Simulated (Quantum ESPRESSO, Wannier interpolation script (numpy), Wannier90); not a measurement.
# Turning the moments of FeO, part 2 of 2

Aim: see how the Hall vector of FeO follows the direction of the moments.

Quantum ESPRESSO and Wannier90; PBE, plane waves, spinors with spin–orbit coupling; Wannier interpolation.

So far. Step 6 (Berry-phase sums): On the meshes from coarse to fine the spin Hall component z:xy at 300 K reads -66, -69 and -66 (hbar/e) S/cm. The last step changes it by about 4 %. Step 7 (SCF on spinors, Quantum ESPRESSO): The run ends ferromagnetic, in the typed pattern.

The database entry behind the starting cell differs from later determinations by our own check (inexact against later determinations), so it need not match the best structure at ambient conditions.

## Step 8: Wannier90

Level of this step: PBE plane-wave DFT on spinors with spin-orbit coupling, PseudoDojo norm-conserving fully relativistic potentials; Wannier functions (Wannier90).

Wannier90 is run for this member, with up to 200 localisation steps.

w.win reads:

```
num_wann = 20
num_bands = 32
exclude_bands = 1-8
dis_win_max = 35.39
dis_froz_max = 17.74
dis_num_iter = 200
dis_conv_tol = 1e-7
dis_mix_ratio = 0.8
num_iter = 200
conv_tol = 1e-6
conv_window = 4
num_print_cycles = 50
guiding_centres = true
spinors = true
spn_formatted = true
write_u_matrices = true
begin projections
f=0.000000,0.000000,0.000000:s;d
f=0.500000,0.500000,0.500000:s;p
end projections
begin unit_cell_cart
ang
 0.00000000 2.15540000 2.15540000
 2.15540000 0.00000000 2.15540000
 2.15540000 2.15540000 0.00000000
end unit_cell_cart
begin atoms_frac
Fe 0.00000000 0.00000000 0.00000000
O 0.50000000 0.50000000 0.50000000
end atoms_frac
mp_grid = 6 6 6
begin kpoints
 0.0000000000 0.0000000000 0.0000000000
 0.0000000000 0.0000000000 0.1666666667
 0.0000000000 0.0000000000 0.3333333333
 ... (the rest of the uniform mesh)
end kpoints
```

Started as:

```sh
$ OMP_NUM_THREADS=1 mpirun -n 4 wannier90.x w > wannier90.out
```

The program printed:

```text
[excerpt: banners, tables of k-points and intermediate centres left out]
                                    SYSTEM
                                    ------
                              Lattice Vectors (Ang)
                    a_1     0.000000   2.155400   2.155400
                    a_2     2.155400   0.000000   2.155400
                    a_3     2.155400   2.155400   0.000000
                   Unit Cell Volume:      20.02690  (Ang^3)
                        Reciprocal-Space Vectors (Ang^-1)
                    b_1    -1.457545   1.457545   1.457545
[...]
 All done: wannier90 exiting
```

This step gave:

- gauge-invariant spread: 12.69 Å²
- diagonal spread: 1.87e-6 Å²
- off-diagonal spread: 2.091 Å²
- total spread: 14.78 Å²

Interpolated by postw90 (geninterp) along a path through the zone, the model misses the run's bands near the Fermi energy by 17 meV r.m.s. (156 meV at most).

## Step 9: Sums over the zone

The same sums are made on Wannier90's model.

berry.in reads:

```
seed = w
model = wannier90
reduce_mesh = true
fermi_energy = 14.73820
temperature = 300
threads = 4
electrons = 14
moments = 2.002 2.002 2.002  0.184 0.184 0.184
meshes = 42 42 42  84 84 84  126 126 126
outer_window = -6.3 35.39
frozen_window = -6.3 17.74
broadening = 0.2
plane = -0.0 -0.5 -0.5  0 1 0  0 0 1
plane_points = 61
node_window = 0.2
node_mesh = 14
```

Started as:

```sh
$ python berry.py berry.in
```

The program printed:

```text
Wannier interpolation of Berry-phase quantities

 bands 32, functions 20, k-points 216 (6 6 6), neighbours 8
 states in the outer window: 27 to 31; frozen: 18 to 20
 subspace: Omega_I = 12.6877 A^2 [...]; least singular value of the projections 3.37e-01; [...]; share on the trial orbitals 0.9927
 total spread 14.7790 A^2
   n      centre (A)                     spread (A^2)
   1    0.0000    0.0000    0.0000     1.8541
   2    0.0000    0.0000    0.0000     1.9113
   3    0.0000    0.0000    0.0000     0.4697
   4    0.0000    0.0000    0.0000     0.5370
   5    0.0000    0.0000    0.0000     0.5348
   6    0.0000    0.0000    0.0000     0.6074
[...]
sums are averaged over 12 operations of the point group (6 with time reversal)
 Fermi level of the model for 14 electrons at 300 K: 14.7301 eV (-8 meV from the typed one)
 model ready after 9 s

 anomalous Hall conductivity at the Fermi level (S/cm)
   mesh            T = 0: yz          zx          xy    |  T: yz          zx          xy       seconds   points summed
   42   42   42        -55.4       -55.4       -55.4  |       -37.9       -37.9       -37.9      14.4     74088
   84   84   84         55.9        55.9        55.9  |        -2.1        -2.1        -2.1      12.1     62208
  126  126  126        -19.0       -19.0       -19.0  |       -18.7       -18.7       -18.7      38.7    192456
 mesh 42 42 42: spin Hall z:xy x:yz y:zx      -7.4      -7.4      -7.4; orbital    -306.7    -306.7    -306.7; Nernst   0.034   0.034   0.034
 mesh 84 84 84: spin Hall z:xy x:yz y:zx      -5.7      -5.7      -5.7; orbital    -303.6    -303.6    -303.6; Nernst   0.119   0.119   0.119
 mesh 126 126 126: spin Hall z:xy x:yz y:zx      -6.9      -6.9      -6.9; orbital    -304.6    -304.6    -304.6; Nernst   0.105   0.105   0.105
 largest part removed by the averaging on the shifted mesh 42 42 42 (noise of model and mesh): ahc 23, shc 4, ohc 14

 at the Fermi level, T = 300 K: states below 14.000, density of states 1.278 /eV a cell
 anomalous Nernst conductivity yz zx xy (A/(m K)):     0.105     0.105     0.105
 plasma energies xx yy zz (eV):    4.261    4.261    4.261
 spin moment of the model (muB):    2.308    2.308    2.308
 orbital moment about the atoms (muB):   0.0438   0.0438   0.0438
 spin Hall conductivity ((hbar/e) S/cm); rows current, columns field
   x         0.0      -16.9       16.9
            12.8       -7.7       -6.9
           -12.8        6.9        7.7
   y         7.7      -12.8        6.9
            16.9        0.0      -16.9
            -6.9       12.8       -7.7
   z        -7.7       -6.9       12.8
             6.9        7.7      -12.8
           -16.9       16.9        0.0
 orbital (atom-centred) Hall conductivity ((hbar/e) S/cm); rows current, columns field
   x         0.0       33.5      -33.5
            -3.4       27.5     -304.6
             3.4      304.6      -27.5
   y       -27.5        3.4      304.6
           -33.5        0.0       33.5
          -304.6       -3.4       27.5
   z        27.5     -304.6       -3.4
           304.6      -27.5        3.4
            33.5      -33.5        0.0
[...]
curvature map on 61 x 61 points: largest |Omega| x y z (A^2)      607.3      451.4      451.4

 touching points of neighbouring bands within 0.2 eV: 1 found (7 s; the search isn't exhaustive)
    k (fractional)              lower band  E-EF (eV)  Chern number
  -0.3515  -0.3515  -0.3515       15       0.188       +1

 done after 84 s
```

Run time: 84 s. Hardware: 4 threads; peak memory 0.36 GiB; 5 min of CPU time.

The model follows the run's bands within 1.5 eV of the Fermi energy to 17 meV r.m.s. and 156 meV at worst, inside the 50 and 400 meV that were set as limits.

On the meshes from coarse to fine the Hall conductivity along the spin axis at 300 K reads -66, -4 and -32 S/cm. The last step changes it by about 89 %, so the sum is not converged.

T = 300 K, mesh [126, 126, 126]. Table of anomalous Hall conductivity, yz = zx = xy by shift of the Fermi energy, zero at the neutral filling:

| shift of the Fermi energy (eV) | anomalous Hall conductivity, yz = zx = xy (S/cm) |
| --- | --- |
| -1.4 | -2.20 |
| -1.2 | -2.40 |
| -1.0 | -10.1 |
| -0.8 | 2.1 |
| -0.6 | 14.0 |
| -0.4 | -37.5 |
| -0.2 | -30.5 |
| 0.0 | -18.7 |
| 0.2 | -111 |
| 0.4 | -196 |
| 0.6 | -202 |
| 0.8 | 1.9 |
| 1.0 | 58 |
| 1.2 | 62.6 |
| 1.4 | 46.7 |

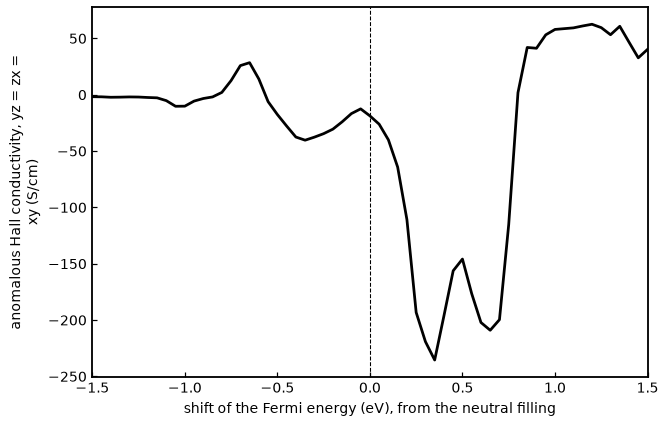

Anomalous Hall conductivity, yz = zx = xy, plotted against shift of the Fermi energy.

## Step 10: Trends

| run | Hall conductivity along the spin axis (S/cm) | miss along the path near the Fermi energy, r.m.s. (eV) | Hall vector (S/cm) | core-minutes |
| --- | --- | --- | --- | --- |
| spin along (0.00, 0.00, 1.00) | -166 | 0.0166 | (0, 0, -166) | 13 |
| spin along (0.58, 0.58, 0.58) | -32 | 0.0167 | (-19, -19, -19) | 14 |

## Step 11: Results

| Item | Value |
| --- | --- |
| Hall conductivity along the spin axis, spin along (0.00, 0.00, 1.00) | -166 S/cm |
| Hall conductivity along the spin axis, spin along (0.58, 0.58, 0.58) | -32 S/cm, in doubt |

What this shows: The part along the spin axis is -166 and -32 S/cm for the axes in turn, a spread of 81 % of the largest, against a last mesh step of up to 29 S/cm. In doubt for spin along (0.58, 0.58, 0.58): the Hall value (on the coarsest mesh the averaging over the point group removed a part that isn't small against it). The core-minutes count the non-self-consistent and interface steps too, which are shown for the first run alone, but not the run along the path. The free energies of the axes agree within 0.05 meV a cell, too close to name an easy axis. Only the intrinsic part is computed; wherever there are carriers, scattering adds side-jump and skew parts of either sign. The typed magnetic state was kept; it was not shown to be the lowest, and a real sample may order otherwise. Without a Hubbard U, semilocal functionals describe the d shells of such compounds poorly.

[Logs and program files are shortened in this print: banners, set-up blocks, solver, clock and traceback lines can be left out without a mark of their own.]

[Logs are printed without paths, hosts, clocks, repeated set-up lines and the standing remarks that a program may print on its own settings, such as how far it seeks lower states.]

[Hosts, paths, dates, database ids (printed as entryN), source tags and the programs' standing remarks are cut or masked in the printed files.]

[Where a cell is said to come from a database of computed structures, the database is the Materials Project.]

[Lattice constants of own cells that a recipe calls measured were typed without a cited source.]

[This study's Quantum ESPRESSO runs used version 7.5.]
